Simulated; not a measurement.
## BaLiF3 (Pm-3m): H_i (bond centre, by F), q = 0

Wanted: the geometry of H_i (bond centre, by F) at charge 0 in BaLiF3 (Pm-3m), and the states that it brings. We take a cell of 80 host atoms with 1 H put in.

Method: plane-wave PAW DFT, PBEsol; relaxation and single points of a defect supercell.

### 1. The starting structure

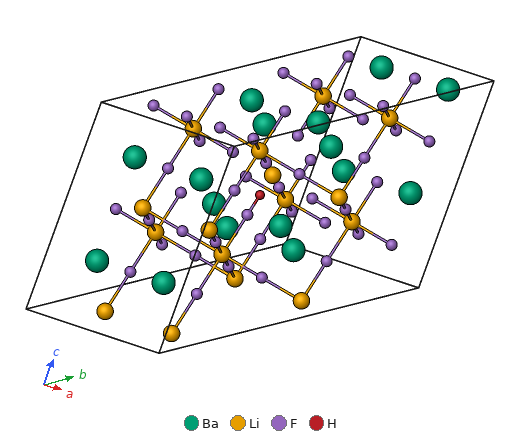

The starting structure, seen slightly off an axis (barium teal, lithium orange, fluorine purple, hydrogen red).

The cell holds 81 atoms: 16 Ba, 16 Li, 48 F and 1 H. Cell: a = 11.197 Å, b = 11.197 Å, c = 11.197 Å, α = 60.0°, β = 60.0°, γ = 60.0°. It derives from BaLiF3 (space group Pm-3m). Nearest the centre at fractional (0.438, 0.312, 0.812): H81 at 0.00 Å, F55 at 0.99 Å, Li14 at 0.99 Å, F49 at 2.21 Å, F77 at 2.21 Å, F40 at 2.21 Å, F8 at 2.21 Å, F26 at 2.97 Å.

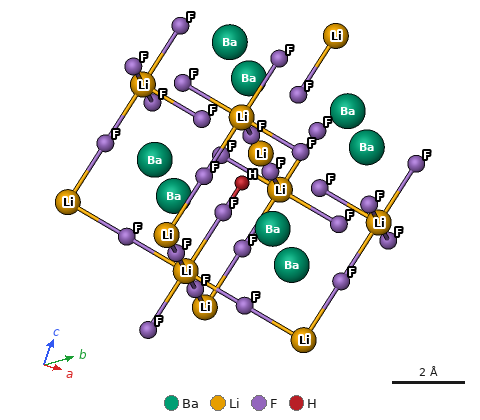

The atoms within 5 Å of the centre.

Coordinates:

```xyz
81
Lattice="0.0000 7.9172 7.9172 7.9172 0.0000 7.9172 7.9172 7.9172 0.0000" Properties=species:S:1:pos:R:3 pbc="T T T"
Ba    0.0000    0.0000    0.0000
Ba    3.9586    3.9586    3.9586
Li    1.9793    1.9793    1.9793
Li    5.9379    5.9379    5.9379
F     3.9586    1.9793    1.9793
F     0.0000    1.9793    1.9793
F     1.9793    1.9793    0.0000
F     1.9793    1.9793    3.9586
F     1.9793    0.0000    1.9793
F     1.9793    3.9586    1.9793
Ba    3.9586    3.9586    0.0000
Ba    7.9172    7.9172    3.9586
Li    5.9379    5.9379    1.9793
Li    9.8965    9.8965    5.9379
F     7.9172    5.9379    1.9793
F     3.9586    5.9379    1.9793
F     5.9379    5.9379    0.0000
F     5.9379    5.9379    3.9586
F     5.9379    3.9586    1.9793
F     5.9379    7.9172    1.9793
Ba    3.9586    0.0000    3.9586
Ba    7.9172    3.9586    7.9172
Li    5.9379    1.9793    5.9379
Li    9.8965    5.9379    9.8965
F     7.9172    1.9793    5.9379
F     3.9586    1.9793    5.9379
F     5.9379    1.9793    3.9586
F     5.9379    1.9793    7.9172
F     5.9379    0.0000    5.9379
F     5.9379    3.9586    5.9379
Ba    7.9172    3.9586    3.9586
Ba   11.8758    7.9172    7.9172
Li    9.8965    5.9379    5.9379
Li   13.8551    9.8965    9.8965
F    11.8758    5.9379    5.9379
F     7.9172    5.9379    5.9379
F     9.8965    5.9379    3.9586
F     9.8965    5.9379    7.9172
F     9.8965    3.9586    5.9379
F     9.8965    7.9172    5.9379
Ba    0.0000    3.9586    3.9586
Ba    3.9586    7.9172    7.9172
Li    1.9793    5.9379    5.9379
Li    5.9379    9.8965    9.8965
F     3.9586    5.9379    5.9379
F     0.0000    5.9379    5.9379
F     1.9793    5.9379    3.9586
F     1.9793    5.9379    7.9172
F     1.9793    3.9586    5.9379
F     1.9793    7.9172    5.9379
Ba    3.9586    7.9172    3.9586
Ba    7.9172   11.8758    7.9172
Li    5.9379    9.8965    5.9379
Li    9.8965   13.8551    9.8965
F     7.9172    9.8965    5.9379
F     3.9586    9.8965    5.9379
F     5.9379    9.8965    3.9586
F     5.9379    9.8965    7.9172
F     5.9379    7.9172    5.9379
F     5.9379   11.8758    5.9379
Ba    3.9586    3.9586    7.9172
Ba    7.9172    7.9172   11.8758
Li    5.9379    5.9379    9.8965
Li    9.8965    9.8965   13.8551
F     7.9172    5.9379    9.8965
F     3.9586    5.9379    9.8965
F     5.9379    5.9379    7.9172
F     5.9379    5.9379   11.8758
F     5.9379    3.9586    9.8965
F     5.9379    7.9172    9.8965
Ba    7.9172    7.9172    7.9172
Ba   11.8758   11.8758   11.8758
Li    9.8965    9.8965    9.8965
Li   13.8551   13.8551   13.8551
F    11.8758    9.8965    9.8965
F     7.9172    9.8965    9.8965
F     9.8965    9.8965    7.9172
F     9.8965    9.8965   11.8758
F     9.8965    7.9172    9.8965
F     9.8965   11.8758    9.8965
H     8.9069    9.8965    5.9379
```

The host's dielectric constants go in as inputs: 2.69 for the electrons alone, 15.66 with the ions, from a response run on this crystal (DFPT, PBEsol) at that run's own cell.

The cell's shortest repeat is 11.2 Å.

The total moment is held at 1 μB.

### 2. Geometry, PBEsol

Random displacements of about 0.05 Å break the site symmetry at the start, so that the relaxation can reach a distorted minimum if there is one. Forces are taken at one point at (¼, ¼, ¼). The electron count is odd, so at least one spin is unpaired; this run locks the moment at 1 μB.

Contents of q0_M1.relax/input.yaml:

```yaml
crystal:
  lattice:
    - [0.0, 3.95861044, 3.95861044]
    - [3.95861044, 0.0, 3.95861044]
    - [3.95861044, 3.95861044, 0.0]
  atoms:
    - { symbol: Ba, position: [0.0, 0.0, 0.0] }
    - { symbol: Ba, position: [0.5, 0.5, 0.5] }
    - { symbol: Li, position: [0.25, 0.25, 0.25] }
    - { symbol: Li, position: [0.75, 0.75, 0.75] }
    - { symbol: F, position: [0.0, 0.5, 0.5] }
    - { symbol: F, position: [0.5, 0.0, 0.0] }
    - { symbol: F, position: [0.0, 0.0, 0.5] }
    - { symbol: F, position: [0.5, 0.5, 0.0] }
    - { symbol: F, position: [0.0, 0.5, 0.0] }
    - { symbol: F, position: [0.5, 0.0, 0.5] }
  supercell: [2, 2, 2]
  defects: [{ interstitial: { symbol: H, position: [0.4375, 0.3125, 0.8125] } }]
basis:
  ecutwfc: 420
  xc_grid: 2
hamiltonian:
  xc: pbesol
kpoints:
  mp_grid: { grid: [1, 1, 1], shift: [0.25, 0.25, 0.25] }
magnetization:
  spin_polarized: true
  initial_magnetization: 1
  spin_locking: { lock_magnetization: hard }
scf:
  occupations: { method: fixed }
  max_iter: 80
output:
  forces: true
  charged_corrections: { epsilon: 2.69, static_epsilon: 15.66 }
relax:
  f_tol: 0.02
  max_steps: 80
  random_displacement: { amplitude: 0.05, seed: 8341 }
checkpoint:
  write: "../q0_M1.relax.run"
  compress: false
  write_wavefunctions: true
  write_every: 100000
```

Command:

```console
> dft run input.yaml --threads 4 --pin off --max-ram 7536MiB --backend cpu --events-out ev --progress --plain --runs-dir out
```

Numbers of over 12 decimals in the logs are rounded to 6 here.

What it wrote:

```text
[... repeated set-up lines and file paths are left out, and long positions are rounded to six places ...]
Engine: dft, aarch64-unknown-linux-gnu
Pseudopotentials: kind: paw
Pseudopotential: Ba, paw, valence charge 10, recommended cutoff 420 eV (normal), Ba.paw
Pseudopotential: Li, paw, valence charge 3, recommended cutoff 420 eV (normal), Li.paw
Pseudopotential: F, paw, valence charge 7, recommended cutoff 420 eV (normal), F.paw
Pseudopotential: H, paw, valence charge 1, recommended cutoff 420 eV (normal), H.paw
Functional definition: PBEsol
  exchange = pbesol_x
  correlation = pbesol_c
Crystal: 81 atoms, lattice volume = 992.541 Å³
Basis set: ecut = 420 eV, 19579 PW (Γ), exchange–correlation on 150×150×150 points (8 copies of the dense FFT grid, shifted against one another)
Bands: 354, of which v1, the nominal top of the filled ones, is band 273 counted from 1 (272 counted from 0)
Symmetry: 1 space group operations
k-points: 1
Non-local potential: Ba, projectors of the file, l = 0: 3, l = 1: 2, l = 2: 2, l = 3: 2
Non-local potential: Li, projectors of the file, l = 0: 3, l = 1: 2, l = 2: 1
Non-local potential: F, projectors of the file, l = 0: 2, l = 1: 2, l = 2: 1
Non-local potential: H, projectors of the file, l = 0: 2, l = 1: 1
PAW form: soft (Blöchl's): semilocal exchange-correlation on the pseudo side does not see the compensation charge
PAW frozen core: Ba, regenerated for the run's functional, and the local potential with it (the file was generated under x = pbe(κ = 0.804, μ = 0.219515), c = pbe(β = 0.066725))
PAW frozen core: F, regenerated for the run's functional, and the local potential with it (the file was generated under x = pbe(κ = 0.804, μ = 0.219515), c = pbe(β = 0.066725))
PAW one-centre angular grid: Ba, 194 points (default); XC on 64 Gauss nodes
PAW one-centre angular grid: Li, 110 points (default); XC on 64 Gauss nodes
PAW one-centre angular grid: F, 110 points (default); XC on 64 Gauss nodes
PAW one-centre angular grid: H, 110 points (default); XC on 64 Gauss nodes
Initial density: superposition of atomic densities (chi_scale 0.1, normalization cell, long waves kept (reshape's long-wave potential 0.05 eV rms))
Starting moments: Σ|m| = 1 μB on 81 of 81 sites
Initial wavefunctions: pseudopotential atomic-orbital guess
Functional: x = pbesol(κ = 0.804, μ = 0.123457), c = pbesol(β = 0.046)
SCF iter   1: F=—  HF=-135675.068905 eV  |F-HF|=—  |Δ(HF+E_count)|=         —  Δρ=7.11e-2 (↑7.11e-2 ↓6.97e-2)  dr2=1.78e2  dr2_m=1.81e-2  M=1.000 μB ∫|m|=1.021 μB  β_m=0.30  ethr=3.10e-3  ⟨swp⟩=7.0  Hψ=2392  notcnv=0  defer=156
preconditioner: auto → Resta (q_TF=auto, 2.469 Å⁻¹)  ε∞=4.2  [insulator: Δε(μ)=0.005 eV  Ē_g=14.461 eV  n_scr=258 (ndim 8)  ℏωp=25.8 eV  f_vac=0.000  ε∞_Penn≈4.2]
spin=Collinear: Resta preconditioning applied to the charge; magnetization (m = ρ↑ − ρ↓) channel mixes plain (no charge-response kernel on spin).
SCF iter   2: F=—  HF=-135634.641695 eV  |F-HF|=—  |Δ(HF+E_count)|=    4.04e1  Δρ=2.29e-2 (↑2.29e-2 ↓2.19e-2)  dr2=3.08e1  dr2_m=1.36e-2  M=1.000 μB ∫|m|=1.057 μB  β_m=0.37  ethr=3.10e-3  ⟨swp⟩=4.0  Hψ=1229  notcnv=0  defer=159
SCF iter   3: F=—  HF=-135626.975039 eV  |F-HF|=—  |Δ(HF+E_count)|=    7.67e0  Δρ=1.08e-2 (↑1.05e-2 ↓1.08e-2)  dr2=7.31e0  dr2_m=3.91e-3  M=1.000 μB ∫|m|=1.031 μB  β_m=0.68  ethr=3.10e-3  ⟨swp⟩=3.5  Hψ=1060  notcnv=0  defer=159
SCF iter   4: F=—  HF=-135625.269457 eV  |F-HF|=—  |Δ(HF+E_count)|=    1.71e0  Δρ=1.46e-2 (↑1.46e-2 ↓2.74e-3)  dr2=3.54e0  dr2_m=4.85e-1  M=1.000 μB ∫|m|=1.150 μB  β_m=0.78  ethr=1.34e-3  ⟨swp⟩=4.5  Hψ=1257  notcnv=0  defer=158
SCF iter   5: F=—  HF=-135624.897472 eV  |F-HF|=—  |Δ(HF+E_count)|=   3.72e-1  Δρ=8.62e-3 (↑8.62e-3 ↓2.35e-3)  dr2=1.49e0  dr2_m=1.84e-1  M=1.000 μB ∫|m|=1.104 μB  β_m=0.89  ethr=6.49e-4  ⟨swp⟩=3.5  Hψ=1167  notcnv=0  defer=159
SCF iter   6: F=—  HF=-135624.747901 eV  |F-HF|=—  |Δ(HF+E_count)|=   1.50e-1  Δρ=2.16e-3 (↑2.16e-3 ↓2.02e-3)  dr2=9.19e-2  dr2_m=1.10e-2  M=1.000 μB ∫|m|=1.049 μB  β_m=0.77  ethr=2.74e-4  ⟨swp⟩=4.0  Hψ=1290  notcnv=0  defer=159
SCF iter   7: F=—  HF=-135624.743936 eV  |F-HF|=—  |Δ(HF+E_count)|=   3.96e-3  Δρ=3.79e-3 (↑3.79e-3 ↓4.20e-4)  dr2=2.33e-1  dr2_m=3.27e-2  M=1.000 μB ∫|m|=1.057 μB  β_m=0.77  ethr=1.69e-5  ⟨swp⟩=3.5  Hψ=1365  notcnv=0  defer=159
SCF iter   8: F=—  HF=-135624.747189 eV  |F-HF|=—  |Δ(HF+E_count)|=   3.25e-3  Δρ=3.40e-3 (↑3.40e-3 ↓2.38e-4)  dr2=2.22e-1  dr2_m=2.53e-2  M=1.000 μB ∫|m|=1.075 μB  β_m=0.62  ethr=1.69e-5  ⟨swp⟩=4.5  Hψ=1202  notcnv=0  defer=159
SCF iter   9: F=—  HF=-135624.737408 eV  |F-HF|=—  |Δ(HF+E_count)|=   9.78e-3  Δρ=1.87e-3 (↑1.87e-3 ↓1.84e-4)  dr2=6.85e-2  dr2_m=7.83e-3  M=1.000 μB ∫|m|=1.071 μB  β_m=0.62  ethr=1.69e-5  ⟨swp⟩=3.0  Hψ=935  notcnv=0  defer=159
SCF iter  10: F=—  HF=-135624.734676 eV  |F-HF|=—  |Δ(HF+E_count)|=   2.73e-3  Δρ=9.42e-4 (↑9.42e-4 ↓4.30e-5)  dr2=1.67e-2  dr2_m=2.02e-3  M=1.000 μB ∫|m|=1.069 μB  β_m=0.81  ethr=1.26e-5  ⟨swp⟩=3.0  Hψ=561  notcnv=0  defer=159
SCF iter  11: F=—  HF=-135624.733986 eV  |F-HF|=—  |Δ(HF+E_count)|=   6.90e-4  Δρ=2.19e-4 (↑2.19e-4 ↓2.22e-5)  dr2=1.06e-3  dr2_m=1.04e-4  M=1.000 μB ∫|m|=1.067 μB  β_m=0.91  ethr=3.07e-6  ⟨swp⟩=3.5  Hψ=853  notcnv=0  defer=159
SCF iter  12: F=—  HF=-135624.735162 eV  |F-HF|=—  |Δ(HF+E_count)|=   1.18e-3  Δρ=1.17e-4 (↑1.17e-4 ↓3.13e-5)  dr2=2.71e-4  dr2_m=3.01e-5  M=1.000 μB ∫|m|=1.067 μB  β_m=0.82  ethr=1.94e-7  ⟨swp⟩=1.5  Hψ=719  notcnv=0  defer=159
SCF iter  13: F=—  HF=-135624.735147 eV  |F-HF|=—  |Δ(HF+E_count)|=   1.55e-5  Δρ=2.23e-5 (↑2.23e-5 ↓2.06e-5)  dr2=1.04e-5  dr2_m=2.40e-7  M=1.000 μB ∫|m|=1.067 μB  β_m=0.69  ethr=4.97e-8  ⟨swp⟩=2.0  Hψ=945  notcnv=0  defer=159
SCF iter  14: F=—  HF=-135624.735145 eV  |F-HF|=—  |Δ(HF+E_count)|=   2.07e-6  Δρ=5.34e-6 (↑5.34e-6 ↓3.31e-6)  dr2=5.68e-7  dr2_m=7.77e-8  M=1.000 μB ∫|m|=1.067 μB  β_m=0.84  ethr=1.83e-9  ⟨swp⟩=5.0  Hψ=1810  notcnv=0
SCF iter  15: F=-135624.735145 eV  HF=-135624.735145 eV  |F-HF|=3.75e-7  |Δ(HF+E_count)|=   4.24e-7  Δρ=4.76e-6 (↑4.76e-6 ↓1.76e-6)  dr2=4.80e-7  dr2_m=3.60e-8  M=1.000 μB ∫|m|=1.067 μB  ethr=1.04e-10  ⟨swp⟩=3.5  Hψ=1521  notcnv=0
SCF 1 converged in 15 iterations: F = -135624.735145 eV  dr2 = 4.80e-7
  greatest PAW one-centre occupation: 1.000 electrons in one spin orbital (limit 2), on the Li atom at site 43 (counted from 0), in its partial waves of l = 0
relax step   1: F+E_penalty+E_count = -135624.73514460 eV  Δ(F+E_penalty+E_count) = +0.000e0 eV  max|allowed force component| = 1.397e1 eV/Å  Δτ_max = 0.0000 Å  (15 SCF iters, dr2 threshold 1.00e-5 eV, accepted)
[...]
relax step  11: F+E_penalty+E_count = -135630.60673135 eV  Δ(F+E_penalty+E_count) = -1.184e-1 eV  max|allowed force component| = 1.227e-1 eV/Å  Δτ_max = 0.2000 Å  (6 SCF iters, dr2 threshold 1.82e-5 eV, accepted)
relax step  12: F+E_penalty+E_count = -135630.64959682 eV  Δ(F+E_penalty+E_count) = -4.287e-2 eV  max|allowed force component| = 4.519e-2 eV/Å  Δτ_max = 0.2000 Å  (7 SCF iters, dr2 threshold 4.17e-6 eV, accepted)
relax step  13: F+E_penalty+E_count = -135630.65244942 eV  Δ(F+E_penalty+E_count) = -2.853e-3 eV  max|allowed force component| = 3.949e-2 eV/Å  Δτ_max = 0.1022 Å  (8 SCF iters, accepted)
relax step  14: F+E_penalty+E_count = -135630.65194448 eV  Δ(F+E_penalty+E_count) = +5.049e-4 eV  max|allowed force component| = 5.352e-2 eV/Å  Δτ_max = 0.0610 Å  (8 SCF iters, rejected (line search))
relax step  15: F+E_penalty+E_count = -135630.65339235 eV  Δ(F+E_penalty+E_count) = -9.429e-4 eV  max|allowed force component| = 2.027e-2 eV/Å  Δτ_max = 0.0298 Å  (8 SCF iters, accepted)
relax step  16: F+E_penalty+E_count = -135630.65498617 eV  Δ(F+E_penalty+E_count) = -1.594e-3 eV  max|allowed force component| = 8.252e-3 eV/Å  Δτ_max = 0.1000 Å  (8 SCF iters, accepted)
relax step  17: F+E_penalty+E_count = -135630.65548067 eV  Δ(F+E_penalty+E_count) = -4.945e-4 eV  max|allowed force component| = 4.038e-2 eV/Å  Δτ_max = 0.1464 Å  (9 SCF iters, accepted)
relax step  18: F+E_penalty+E_count = -135630.65595305 eV  Δ(F+E_penalty+E_count) = -4.724e-4 eV  max|allowed force component| = 1.612e-2 eV/Å  Δτ_max = 0.0321 Å  (7 SCF iters, accepted)
relax step  19: F+E_penalty+E_count = -135630.65611122 eV  Δ(F+E_penalty+E_count) = -1.582e-4 eV  max|allowed force component| = 9.713e-3 eV/Å  Δτ_max = 0.0162 Å  (6 SCF iters, accepted)
SCF iter   1: F=—  HF=-135630.646340 eV  |F-HF|=—  |Δ(HF+E_count)|=         —  Δρ=8.26e-4 (↑8.26e-4 ↓5.70e-4)  dr2=2.42e-3  dr2_m=3.51e-3  M=1.000 μB ∫|m|=1.038 μB  β_m=0.30  ethr=5.74e-6  ⟨swp⟩=5.5  Hψ=1370  notcnv=0  defer=159
SCF iter   2: F=—  HF=-135630.650443 eV  |F-HF|=—  |Δ(HF+E_count)|=   4.10e-3  Δρ=6.10e-4 (↑6.10e-4 ↓3.95e-4)  dr2=1.21e-3  dr2_m=1.87e-3  M=1.000 μB ∫|m|=1.038 μB  β_m=0.65  ethr=4.45e-7  ⟨swp⟩=2.5  Hψ=1115  notcnv=0  defer=159
SCF iter   3: F=—  HF=-135630.655062 eV  |F-HF|=—  |Δ(HF+E_count)|=   4.62e-3  Δρ=8.21e-5 (↑8.21e-5 ↓6.73e-5)  dr2=1.10e-4  dr2_m=6.60e-6  M=1.000 μB ∫|m|=1.038 μB  β_m=0.59  ethr=2.22e-7  ⟨swp⟩=3.0  Hψ=1191  notcnv=0  defer=156
SCF iter   4: F=—  HF=-135630.655049 eV  |F-HF|=—  |Δ(HF+E_count)|=   1.29e-5  Δρ=2.14e-5 (↑1.83e-5 ↓2.14e-5)  dr2=9.88e-6  dr2_m=1.11e-6  M=1.000 μB ∫|m|=1.038 μB  β_m=0.74  ethr=2.02e-8  ⟨swp⟩=2.0  Hψ=1036  notcnv=0  defer=154
SCF iter   5: F=—  HF=-135630.656250 eV  |F-HF|=—  |Δ(HF+E_count)|=   1.20e-3  Δρ=4.76e-6 (↑4.71e-6 ↓4.76e-6)  dr2=7.20e-7  dr2_m=4.79e-8  M=1.000 μB ∫|m|=1.038 μB  β_m=0.82  ethr=1.81e-9  ⟨swp⟩=2.0  Hψ=1035  notcnv=0  defer=154
SCF iter   6: F=—  HF=-135630.656250 eV  |F-HF|=—  |Δ(HF+E_count)|=   1.57e-7  Δρ=2.28e-6 (↑1.97e-6 ↓2.28e-6)  dr2=1.07e-7  dr2_m=4.17e-9  M=1.000 μB ∫|m|=1.038 μB  β_m=0.80  ethr=1.83e-11  ⟨swp⟩=4.0  Hψ=2112  notcnv=0
SCF iter   7: F=-135630.656250 eV  HF=-135630.656250 eV  |F-HF|=1.50e-8  |Δ(HF+E_count)|=   2.21e-9  Δρ=1.10e-6 (↑1.07e-6 ↓1.10e-6)  dr2=2.58e-8  dr2_m=9.22e-10  M=1.000 μB ∫|m|=1.038 μB  ethr=1.83e-11  ⟨swp⟩=3.5  Hψ=1743  notcnv=0
SCF 20 converged in 7 iterations: F = -135630.656250 eV  dr2 = 2.58e-8
relax step  20: F+E_penalty+E_count = -135630.65624978 eV  Δ(F+E_penalty+E_count) = -1.386e-4 eV  max|allowed force component| = 8.175e-3 eV/Å  Δτ_max = 0.0502 Å  (7 SCF iters, accepted)
NSCF: frozen V_eff on 1 k-points
the band table was solved once a step of the walk had ended and its energy, with any forces and stress, was formed, with the checks that follow a solve (3180 applications of the Hamiltonian). They found nothing against the state; [...]
SCF converged after 7 iterations
Stability checked in part: among states of this total moment the steps that led to this state did not find it unstable. No probe was made; neither looks for a lower state of another moment (fixed_total_moment; see scf.lower_state_search)
Magnetization: 1.0000 μB (273.0000 up, 272.0000 down)
Absolute magnetization: 1.0392 μB (∫|ρ↑−ρ↓|, with the PAW one-centre terms)
Spin contamination: 0.0018 ħ² per cell (⟨S²⟩ above its minimum at these occupations)
Per-site moments (μB) at R_I (Å): [(9.02459560879005e-5, 1.142268), (4.415553635421913e-5, 1.126081), (6.574248887196278e-6, 0.813789), [... 78 left out ...]
Free energy (F): -135630.656250 eV
Harris-Foulkes:  -135630.656250 eV  (|F-HF|=1.50e-8)
Internal energy: -135630.656250 eV  (E = F + TS)
E sigma→0 (E₀):  -135630.656250 eV
Fermi energy:    7.944787 (↑ 7.944787, ↓ 5.063388) eV
--- Per-component energies (eV) ---
  E_band       = -2255.149452
  E_kinetic    = 13034.021649
  E_local      = -30180.320061  (includes V_loc(G=0)·N_el)
  E_nonlocal   = 3946.543591
  E_hartree    = 11114.318113
  E_xc         = -6680.438874
  E_vxc        = -7345.599219  (∫ρ·V_xc dr)
  E_paw        = -91856.861523  (= ΣΔE_a)
  E_vpaw       = -3938.525759  (= ΣTr[D̂ρ^β])
  E_aug_tail   = 0.097601  (compensation charges beyond the density's cutoff)
  E_ewald      = -35012.476921
  E_core_change = 4.460177  (= ΣΔE_core)
  E_smearing   = -0.000000  (= −TS)
  E_closure    = 0.000000  (closes the sum)
  Σ components = -135630.656250   (vs F -135630.656250, Δ=0.00e0)
--- Forces (eV/Å), atoms counted from 1 ---
  atom   1  Ba     0.00188226    -0.00047915    -0.00108925
  atom   2  Ba    -0.00192794    -0.00020790     0.00330720
  [... 5 atoms left out ...]
  atom   8  F      0.00259025    -0.00073606    -0.00315058
  [... 5 atoms left out ...]
  atom  14  Li    -0.00379357     0.00321763     0.00002492
  [... 25 atoms left out ...]
  atom  40  F      0.00533777    -0.00185097     0.00009153
  [... 8 atoms left out ...]
  atom  49  F     -0.00122494    -0.00143342    -0.00020158
  [... 2 atoms left out ...]
  atom  52  Ba     0.00118882    -0.00125531    -0.00377347
  atom  53  Li    -0.00087145     0.00152536     0.00019529
  [... 1 atom left out ...]
  atom  55  F      0.00365552     0.00087114     0.00038580
  [... 15 atoms left out ...]
  atom  71  Ba     0.00249665     0.00391527    -0.00593847
  [... 5 atoms left out ...]
  atom  77  F      0.00302234     0.00026826     0.00328837
  [... 3 atoms left out ...]
  atom  81  H     -0.00147146    -0.00817477     0.00159094
  max |Σ_I F_I| component: 3.58e-5 eV/Å
--- Band table (eV) ---
  k-point 0 ↑: bands = ["-35.0251", "-35.0165", "-35.0163", "-35.0126", [... 346 left out ...] "16.4670", "16.4833", "16.4942", "16.5066"]
  k-point 0 ↓: bands = ["-35.0258", "-35.0165", "-35.0163", "-35.0126", [... 346 left out ...] "16.4794", "16.4925", "16.4984", "16.5141"]
--- Relaxed structure (20 steps of the walk, 19 accepted, 0 SCFs on fresh bases) ---
  F+E_penalty+E_count = -135630.65624978 eV   max|allowed force component| = 8.175e-3 eV/Å
  atoms:
    - { symbol: Ba, position: [-0.001751, -0.002246, 0.004168] }
    - { symbol: Ba, position: [0.250479, 0.250443, 0.252031] }
    [... 5 atoms left out ...]
    - { symbol: F, position: [0.250840, 0.249308, 4.475165145118032e-5] }
    [... 5 atoms left out ...]
    - { symbol: Li, position: [0.374717, 0.375320, 0.880650] }
    [... 25 atoms left out ...]
    - { symbol: F, position: [0.243860, 0.505764, 0.759120] }
    [... 8 atoms left out ...]
    - { symbol: F, position: [0.495734, 0.254574, 0.009808] }
    [... 2 atoms left out ...]
    - { symbol: Ba, position: [0.753978, 0.250255, 0.751663] }
    - { symbol: Li, position: [0.627987, 0.122094, 0.627046] }
    [... 1 atom left out ...]
    - { symbol: F, position: [0.524215, 0.225434, 0.775629] }
    [... 15 atoms left out ...]
    - { symbol: Ba, position: [0.505917, 0.514786, 0.486327] }
    [... 5 atoms left out ...]
    - { symbol: F, position: [0.500751, 0.499099, 0.749569] }
    [... 3 atoms left out ...]
    - { symbol: H, position: [0.421166, 0.329304, 0.680856] }
```

Elapsed: 10 min, on 4 threads of Arm Neoverse V2, shared host; peak memory 3.8 GiB.

(Part 1 of 2 ends here.)

[Logs are printed without paths, hosts, clocks, repeated set-up lines and the standing remarks that a program may print on its own settings, such as how far it seeks lower states.]

[Hosts, paths, dates, database ids (printed as entryN), source tags and the programs' standing remarks are cut or masked in the printed files.]

[A defect's name tells the site on which it was built; relaxed atoms can leave that site.]

[For some hosts the program warned that the k-mesh of the response run may be too coarse for force constants and the static dielectric constant; such warnings are not shown here.]
